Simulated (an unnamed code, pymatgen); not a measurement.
# Which functional gets the lattice constants of Al₂Si₂H₄O₉ right?

Al₂Si₂H₄O₉ (space group P1, No. 1), with a = 5.185 Å, b = 5.186 Å, c = 7.347 Å, α = 84.1°, β = 74.9° and γ = 60.2°, as measured (doi:10.1016/j.clay.2022.106444). The cell and the atoms were relaxed at zero pressure with four functionals in the unnamed code.

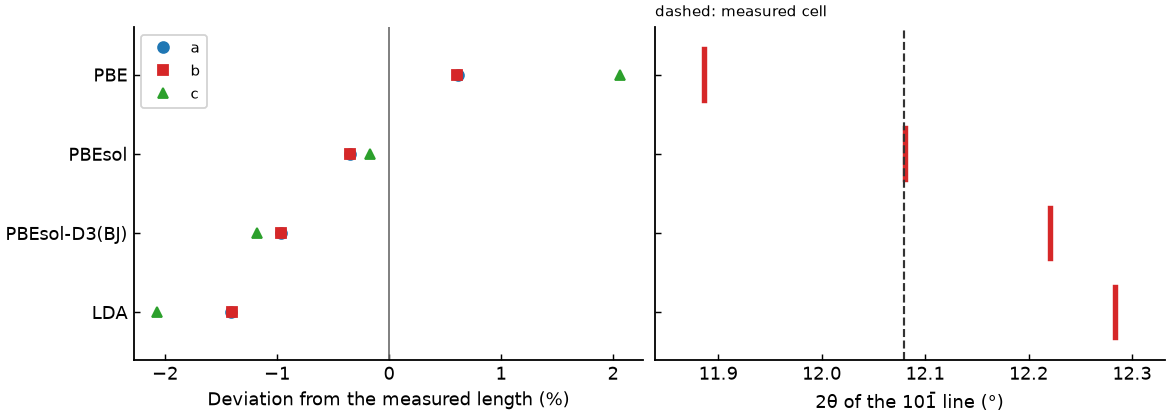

PBEsol comes closest to the measured volume (−0.7 %); LDA gives the smallest cell (−4.8 %) and PBE the largest (+3.6 %). LDA, PBEsol and PBE follow in their usual order: LDA binds most strongly, PBE least. The dispersion correction in PBEsol-D3(BJ) makes the cell's volume 2.4 % smaller than with PBEsol alone, most of all along c. In a powder pattern that matters: with Mo Kα₁ radiation (0.7093 Å) the (101̄) line stands at 12.08° for the measured cell and between 11.89° and 12.28° for the computed ones. The computed cells leave out thermal expansion and zero-point motion, which usually make a real cell slightly larger; the temperature of the measurement isn't recorded.

| functional | a (Å) | b (Å) | c (Å) | volume (%) |
| --- | --- | --- | --- | --- |
| measured | 5.185 | 5.186 | 7.347 |  |
| LDA | 5.112 | 5.113 | 7.195 | −4.8 |
| PBEsol-D3(BJ) | 5.135 | 5.136 | 7.261 | −3.1 |
| PBEsol | 5.167 | 5.168 | 7.335 | −0.7 |
| PBE | 5.217 | 5.218 | 7.499 | +3.6 |

Measured cost of the runs behind these results (Al2Si2H4O9), all on 8 threads of Arm Neoverse V1, shared host:

| program | run | level | atoms | k-mesh | cutoff | wall time |
| --- | --- | --- | --- | --- | --- | --- |
| pymatgen | X-ray powder pattern | – | – | – | – | 1.8 s |
| unnamed code | cell relaxation | PBEsol | 17 | 6×6×4 | 420 eV | 79 s |
| unnamed code | cell relaxation | PBEsol-D3(BJ) | 17 | 6×6×4 | 420 eV | 82 s |
| unnamed code | cell relaxation | LDA | 17 | 6×6×4 | 420 eV | 94 s |
| unnamed code | cell relaxation | PBE | 17 | 6×6×4 | 420 eV | 2.4 min |
